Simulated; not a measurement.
# Si_O (−2) in a 80-atom cell of Al2O3 (R-3c), part 2 of 2

Aim: the structure, spin and electronic states of Si_O in Al2O3 (R-3c) with charge −2. The model is a cell of 80 host atoms with 1 O taken out and 1 Si put in.

Plane-wave PAW DFT, PBEsol; relaxation and single points of a defect supercell at fixed charge in a uniform background.

So far: Set-up; Geometry, PBEsol.

## 3. Single point

Level of this step: plane-wave PAW DFT, PBEsol; single point of a charged defect supercell on the structure relaxed with PBEsol; PAW set soft_1.

Defect states can disperse in a cell of this size, so the energy is taken again at a 2×2×2 shifted mesh, on the relaxed structure. This run also reports how far each state near the gap is spread.

The sampling is now a 2×2×2 shifted mesh.

The input, qm2.point/input.yaml:

```yaml
crystal:
  checkpoint: "../qm2.relax.run"
  host: checkpoint
total_charge: -2
basis:
  ecutwfc: 420
  xc_grid: 2
hamiltonian:
  xc: pbesol
  pseudopotentials: { kind: paw, paw: { folder: soft_1 }, xc_functional: pbe }
kpoints:
  mp_grid: { grid: [2, 2, 2], shift: [0.5, 0.5, 0.5] }
scf:
  occupations: { method: fermi_dirac, width: 0.01 }
  max_iter: 80
output:
  forces: true
  eigenvalues: true
  charged_corrections:
    epsilon: [3.29, 3.29, 3.26]
    static_epsilon: [9.66, 9.66, 11.75]
    defect_position: [0.625, 0.277916, 0.472084]
  eigenstates: { localisation: true }
  populations: true
  band_densities: [{ bands: [v1, v1] }, { bands: [c1, c1] }]
  write_density: true
  write_potential: true
  volumetric_format: npy
checkpoint:
  read: "../qm2.relax.run"
  write: "../qm2.point.run"
  compress: false
  write_wavefunctions: false
  write_every: 100000
```

The run is started by

```console
$ dft run input.yaml --threads 4 --pin off --max-ram 7536MiB --backend cpu --events-out ev --progress --plain --runs-dir out
```

Numbers of over 12 decimals in the logs are rounded to 6 here.

Output:

```text
[...]
crystal.checkpoint: the structure is that of <dir>, a `relax` run, at its step 7: its result, under pbesol at a charge of -2 e; 80 atoms read, 0 with a starting moment; crystal.structure_sha256 for this input is
[...]
Crystal: 80 atoms, lattice volume = 684.717 Å³
Basis set: ecut = 420 eV, 13355 PW (Γ), exchange–correlation on 144×144×144 points (8 copies of the dense FFT grid, shifted against one another)
Bands: 272, of which v1, the nominal top of the filled ones, is band 192 counted from 1 (191 counted from 0)
Symmetry: 1 space group operations
[...]
k-points: 4 of 8 (time reversal used)
[...]
SCF iter   6: F=-43856.283849 eV  HF=-43856.283849 eV  |F-HF|=1.67e-9  |Δ(HF+E_count)|=   1.86e-8  Δρ=1.65e-6  dr2=1.73e-8  ethr=2.60e-11  ⟨swp⟩=12.5  Hψ=7606  notcnv=0
SCF 1 converged in 6 iterations: F = -43856.283849 eV  dr2 = 1.73e-8
[...]
SCF converged after 6 iterations
Free energy (F): -43856.283849 eV
[...]
Internal energy: -43856.283849 eV  (E = F + TS)
E sigma→0 (E₀):  -43856.283849 eV
Fermi energy:    13.104936 eV
[...]
--- Forces (eV/Å), atoms counted from 1 ---
  atom   1  Al     0.00014888     0.00274129     0.00374894
  atom   2  Al     0.00587179     0.00727668    -0.01249028
  [... 13 atoms left out ...]
  atom  16  O      0.01312863     0.03058588     0.01688229
  [... 1 atom left out ...]
  atom  18  O      0.00060080     0.00409502    -0.00663904
  [... 22 atoms left out ...]
  atom  41  Al    -0.00801186    -0.00209880     0.01437414
  [... 7 atoms left out ...]
  atom  49  Si     0.01517652    -0.02751967    -0.00313655
  [... 3 atoms left out ...]
  atom  53  Al    -0.00329240     0.00945894    -0.01091133
  atom  54  Al    -0.00729247     0.00665821     0.00970206
  [... 2 atoms left out ...]
  atom  57  O      0.00164188    -0.00399681     0.00929163
  atom  58  O     -0.00454263     0.00248043     0.00474201
  [... 21 atoms left out ...]
  atom  80  O     -0.03411624     0.00391348    -0.01726054
  max |Σ_I F_I| component: 3.62e-6 eV/Å
[...]
F Makov-Payne    = n/a  (the rows are of the electrons' constant alone; dft place-levels tells what screens the charge)
[...]
--- Band table (eV) ---
[...]
[... further k-points left out ...]
--- Löwdin populations: 80 sites ---
  site symbol       q [e]
     0     Al      1.7616
     1     Al      1.9616
  [... 13 atoms left out ...]
    15      O      6.8009
  [... 1 atom left out ...]
    17      O      6.8046
  [... 22 atoms left out ...]
    40     Al      1.9614
  [... 7 atoms left out ...]
    48     Si      4.9084
  [... 3 atoms left out ...]
    52     Al      1.9249
    53     Al      1.9244
  [... 2 atoms left out ...]
    56      O      6.7863
    57      O      6.8054
  [... 21 atoms left out ...]
    79      O      6.8008
  spilling = 0.008167 (of n_electrons = 384.000000)
--- Band densities, each state counted as filled ---
  window                                       electrons  max residual (eV)  cut levels
  bands: [v1, v1]                               2.000000             3.5e-9           0
  bands: [c1, c1]                               2.000000             5.3e-5           0
```

The job ended after 24 s (4 threads of Intel Xeon Gold 6455B (Sapphire Rapids), shared host; peak memory 3.6 GiB; 89 s of CPU time).

Reading the cycles: dr2 is the Hartree energy of the density residual (eV), the measure of convergence; HF is the Harris–Foulkes estimate of the energy, which meets the free energy F at convergence.

Under PBEsol at a 2×2×2 shifted mesh the largest force component on this structure is 0.03 eV/Å.

From eigenstates.tsv, first k-point; energies on the run's zero. The participation number counts the atoms that a state is spread over, of 80; bands count from 0.

```csv
spin,band,energy (eV),occupation,participation,largest share on,share
both,186,7.602,2.00,21.9,O58,0.11
both,187,7.673,2.00,10.5,O80,0.20
both,188,7.841,2.00,17.4,Si49,0.12
both,189,11.000,2.00,5.9,Si49,0.36
both,190,11.492,2.00,5.9,Si49,0.37
both,191,12.083,2.00,5.3,Si49,0.41
both,192,14.115,0.00,77.7,O48,0.02
both,193,15.510,0.00,75.0,O48,0.02
both,194,16.071,0.00,35.4,Si49,0.08
both,195,16.130,0.00,29.8,Si49,0.09
both,196,16.225,0.00,49.9,Si49,0.05
```

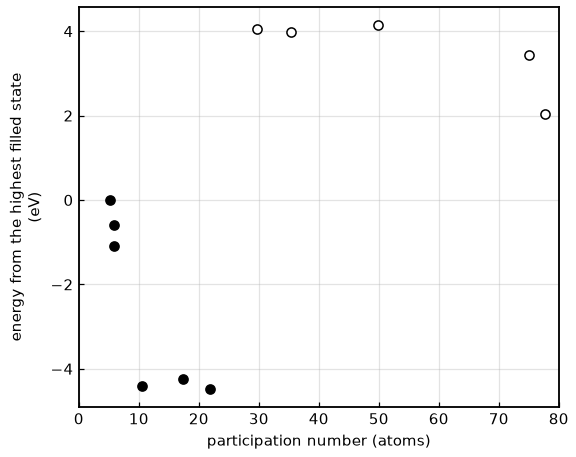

States next to the filling edge at the first k-point: energy against spread. Filled marks are occupied, open marks empty.

Under PBEsol at the first k-point of a 2×2×2 shifted mesh, the highest filled state is spread over 5 of 80 atoms, and the lowest empty one, 2.03 eV above it, is spread over 78 of 80 atoms.

Valence electrons by atom (Löwdin), nearest atoms first, with the excess over far atoms of the same element, which can also hold differences between inequivalent host sites (the log counts sites from 0):

```csv
atom,distance from the centre (Å),electrons,excess
Si49,0.17,4.908,-
Al53,2.06,1.925,0.166
Al54,2.07,1.924,0.166
Al2,2.18,1.962,0.203
Al41,2.19,1.961,0.203
O16,2.69,6.801,0.016
O80,2.69,6.801,0.016
O18,2.82,6.805,0.020
```

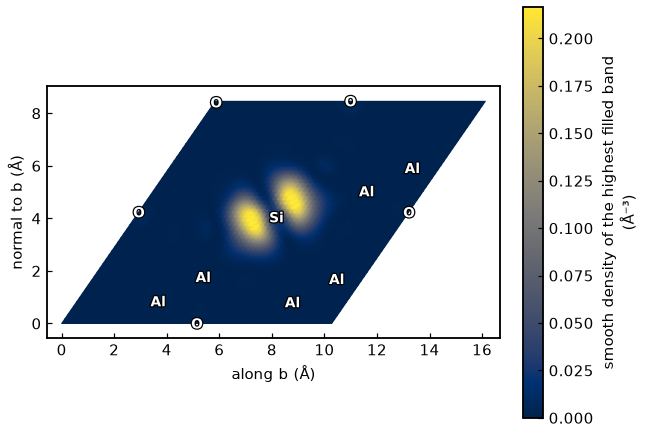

Smooth density of the highest filled band in the bc plane at fractional x = 0.625, through the centre, with atoms of Al and Si and O within 0.45 Å of it.

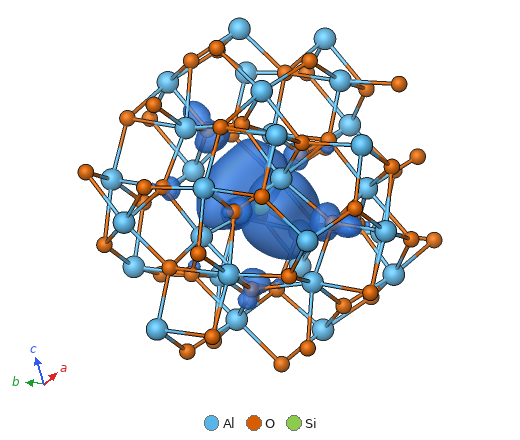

Surface of smooth density of the highest filled band = 0.027 Å⁻³, which holds about 70 % of the integral of its size. Atoms within 5.5 Å of the centre are drawn.

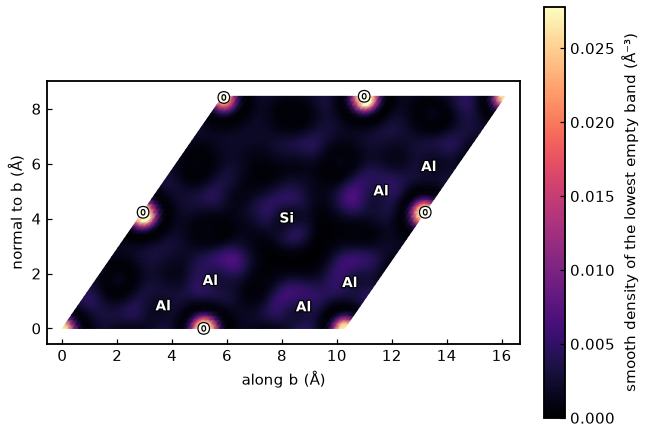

Smooth density of the lowest empty band in the bc plane at fractional x = 0.625, through the centre, with atoms of Al and Si and O within 0.45 Å of it.

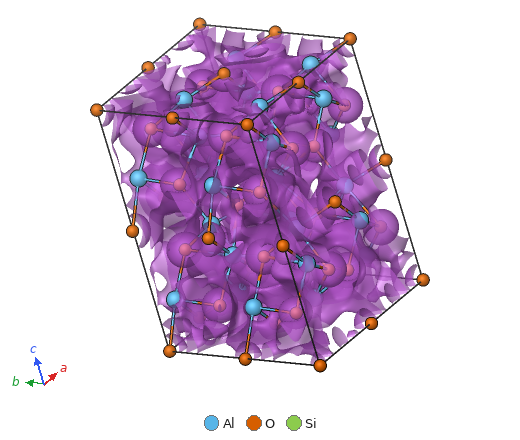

Surface of smooth density of the lowest empty band = 0.0028 Å⁻³, which holds about 70 % of the integral of its size. Bonds to atoms that aren't drawn are left out.

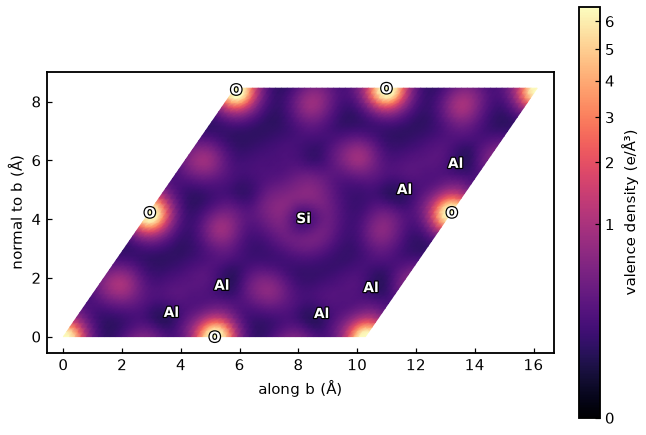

Valence density in the bc plane at fractional x = 0.625, through the centre, with atoms of Al and Si and O within 0.45 Å of it. It is the smooth field of the valence electrons, not physical close to the nuclei. The colour scale is stretched toward low values.

From the caveats of place-levels on the PBEsol run of this state at a 2×2×2 shifted mesh, each cut to its opening words:

- charge −2: it parts from the run that its charge is read beside by 2 carriers, of which the mean alone is read, by its potential at epsilon [3.29, 3.29, 3.26], taken for [...]
- charge −2: its displacements don't fall off away from the defect: farther atoms stand 0.03 Å off the host's places

## 4. Results

* charge: −2
* total moment: none, the run has no spin polarisation
* energy gained in the first finished relaxation of this state as set up: 8.17 eV, from the randomly displaced start
* largest displacement from the ideal sites: 0.36 Å
* neighbours of Si49: Al 2.10, Al 2.10, Al 2.19, Al 2.19, O 2.83, O 2.84, O 2.84, O 2.84, O 2.86, O 2.86 Å
* correction by place-levels, image charge and alignment (PBEsol): 0.61 eV
* move of Si49 off its site: 0.17 Å
* highest filled state at the first k-point: spread over 5 of 80 atoms
* lowest empty state at the first k-point: 2.03 eV above it, spread over 78 of 80 atoms

What this shows: At charge −2 the cell relaxes by 8.17 eV from its start (a figure that depends in part on that start) in its first finished relaxation; after the last one (PBEsol) atoms stand up to 0.36 Å from the ideal sites; at the first k-point the highest filled state is spread over 5 of 80 atoms and the lowest empty one lies 2.03 eV above it. place-levels (PBEsol) holds charge −2 at 0 μB, and puts (−1/−2) at 5.26 eV above the valence top, with a gap of 6.04 eV. The energy fell by 8.165 eV from the randomly displaced start; against the sites as typed, Al41 ends farthest off, by 0.36 Å, once the mean shift is taken out. Against a neutral run at the same places, place-levels reads the difference in charge as narrow (1.04 Å where it is widest against the cell, wide from 1.36 Å); the carrier so read can be that of either run. Limits: PBEsol makes the gap too small and tends to spread out bound carriers.

[Logs are printed without paths, hosts, clocks, repeated set-up lines and the standing remarks that a program may print on its own settings, such as how far it seeks lower states.]

[Hosts, paths, dates, database ids (printed as entryN), source tags and the programs' standing remarks are cut or masked in the printed files.]

[A defect's name tells the site on which it was built; relaxed atoms can leave that site.]

[For some hosts the program warned that the k-mesh of the response run may be too coarse for force constants and the static dielectric constant; such warnings are not shown here.]
